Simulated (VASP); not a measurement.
# MoS₂ and MoSe₂: how the bands change down the column

MoS₂ and MoSe₂ in one structure type (P6₃/mmc), both computed with LDA in VASP. They differ in one element alone, S and Se, which stand in one column of the periodic table. Each panel has its zero at its own valence-band top.

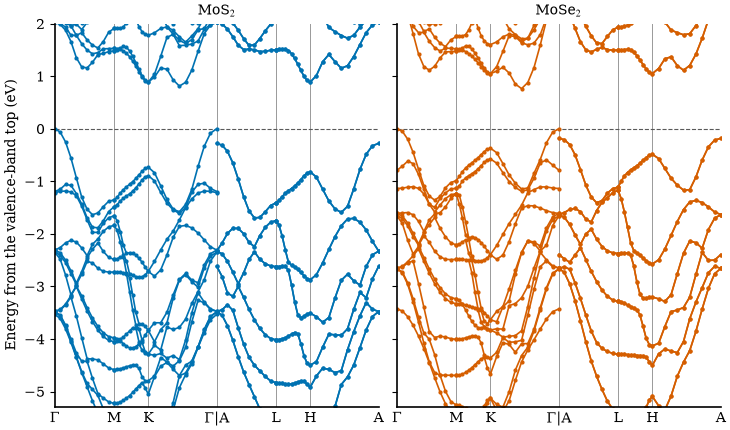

```
compound  a (Å)  gap on the path (eV)      kind  valence top                               conduction bottom
    MoS₂   3.17                  0.81  indirect            Γ  between K and Γ (about 45 % of the way from K)
   MoSe₂   3.29                  0.76  indirect            Γ  between K and Γ (about 45 % of the way from K)
```

From MoS₂ to MoSe₂ the gap falls, from 0.81 to 0.76 eV. Both gaps are indirect on this path. Spin–orbit coupling is left out, which matters most for the heaviest of them.

What the underlying runs cost (VASP, SCF and bands, LDA, 6 atoms, k-mesh 6×6×2, cutoff 370 eV), on shared hosts:

| formula | hardware | wall time |
| --- | --- | --- |
| MoS2 | 8 MPI ranks of Intel Xeon Platinum 8488C (Sapphire Rapids) | 30 s |
| MoSe2 | 8 MPI ranks of Intel Xeon 6975P-C (Granite Rapids) | 24 s |
